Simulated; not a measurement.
Read the following structure.

```cif
data_structure
_symmetry_space_group_name_H-M 'P 1'
_symmetry_Int_Tables_number 1
_cell_length_a 4.8948
_cell_length_b 4.8550
_cell_length_c 4.8730
_cell_angle_alpha 85.617
_cell_angle_beta 93.633
_cell_angle_gamma 94.120
_cell_volume 114.97
loop_
_atom_site_label
_atom_site_type_symbol
_atom_site_fract_x
_atom_site_fract_y
_atom_site_fract_z
_atom_site_occupancy
B1 B 0.25000 0.25000 0.25000 1
As1 As 0.00000 0.00000 0.00000 1
B2 B 0.75000 0.75000 0.25000 1
As2 As 0.50000 0.50000 0.00000 1
B3 B 0.75000 0.25000 0.75000 1
As3 As 0.50000 0.00000 0.50000 1
B4 B 0.25000 0.75000 0.75000 1
As4 As 0.00000 0.50000 0.50000 1
```

Question: Say what kind of structure these coordinates give.

Answer: The solid is BAs. Apart from translations it has no symmetry (space group P1). It is a distorted form of a face-centred cubic structure, space group F-43m (No. 216) within 0.45 Å: zinc blende (sphalerite type). Atoms per cell: 8 (4 B, 4 As). The neighbours of B are four As in a distorted tetrahedral arrangement at 2.05 to 2.25 Å. Each As atom has four B in a distorted tetrahedral arrangement at 2.05 to 2.25 Å around it. The bonds build a three-dimensional framework.

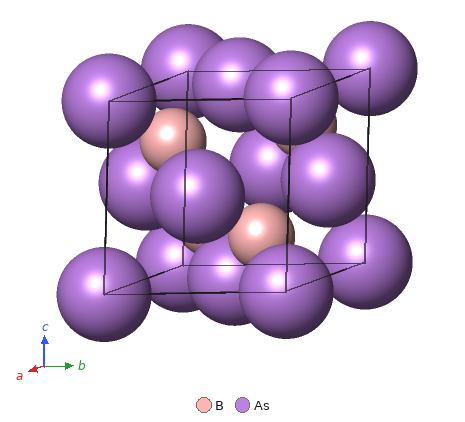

A space-filling rendering, viewed slightly off an axis. Lines trace the edges of the drawn cell (a repeat of the simulation cell). Colours: boron pink, arsenic purple.

The structure was taken from a structure listed in the Materials Project. Earlier steps of the study may have refined or changed the cell and positions. It was set up as input for a calculation with the program.

Timing: the PBE single point behind this (2 atoms in its input) was stopped at its time limit after 45 s of wall time on one thread (processor not recorded). Command: `dft run input.yaml --threads 1 --pin off --max-ram 1331MiB --backend cpu --events-out ev --progress --plain --runs-dir out`. The program was a development build.
